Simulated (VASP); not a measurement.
# Electron bands of Bi₂Se₃, by element

Paraguanajuatite (Bi₂Se₃), trigonal, space group R3̄m (No. 166), a = 4.143 Å and c = 28.636 Å. Computed with PBEsol in VASP (4 × 4 × 4 k-points). The size of the dots shows how much of each state lies on each element, as shares of the weight projected on atoms.

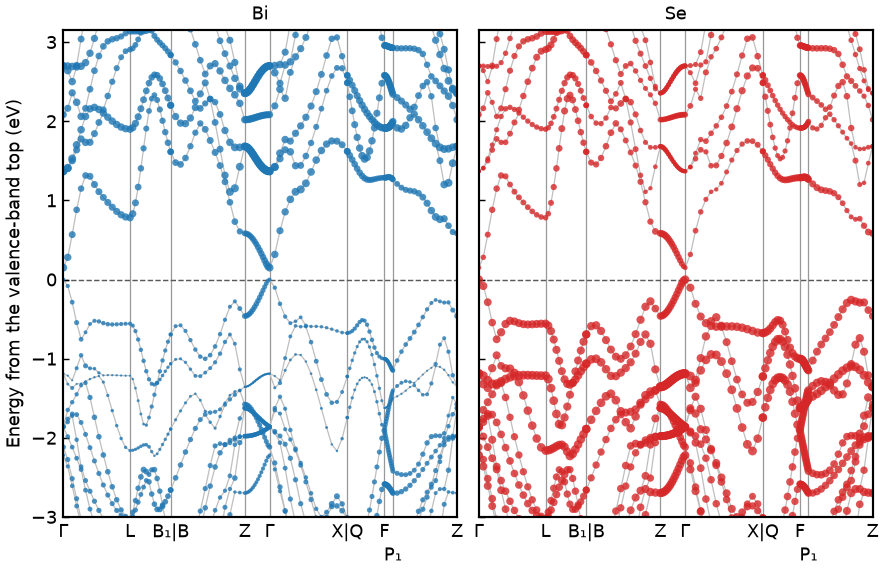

At the valence-band top, at Γ, 82 % of the weight lies on Se and 18 % on Bi. At the conduction-band bottom, at Γ, 72 % of the weight lies on Bi and 28 % on Se. Both band edges lie at Γ on this path. The smallest gap on the path, 0.15 eV, is a vertical one to within 0.01 eV. No spin–orbit coupling is included, which for Bi changes the bands noticeably.

The run (VASP, SCF and bands, PBEsol, Bi2Se3, 5 atoms, k-mesh 4×4×4, cutoff 400 eV) took 2.1 min on 8 MPI ranks of Intel Xeon 6975P-C (Granite Rapids), shared host.
